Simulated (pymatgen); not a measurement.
# AuCClO seen with X-rays and with neutrons

AuCClO in the orthorhombic space group Cmcm, a = 4.473 Å, b = 16.693 Å and c = 5.581 Å (computed by DFT). Both patterns were computed from this one structure by kinematic theory, for Cu Kα radiation (1.5418 Å) and neutrons of 2.41 Å (nuclear scattering alone). The axis d doesn’t depend on the wavelength, so lines of the same planes stand at the same place.

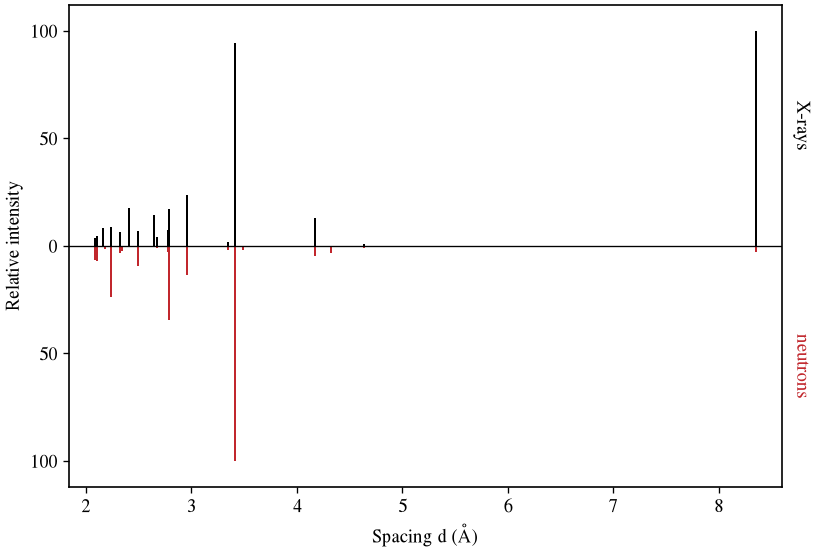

In the range that both cover, (020) (d = 8.347 Å) is the strongest line with X-rays and (111) (d = 3.416 Å) with neutrons. (020) goes from 100 % with X-rays to 3 % with neutrons. X-rays scatter from electrons, so Au with 79 of them outweighs C with 6, and the atoms' scattering falls off towards small d. Neutrons scatter from nuclei, without such a fall-off, and with scattering lengths that have nothing to do with the number of electrons: 7.6 fm for Au, 9.6 fm for Cl, 5.8 fm for O and 6.6 fm for C. Both patterns are scaled to their strongest line in the range shown; lines under about 0.5 % are missing. The structure is taken as given: this run doesn't tell whether it is the form that the compound takes at room conditions.

What the underlying runs cost (pymatgen, AuCClO), all on 1 thread of Arm Neoverse V1, shared host:

| run | wall time |
| --- | --- |
| X-ray powder pattern | 1.5 s |
| neutron powder pattern | 1.6 s |
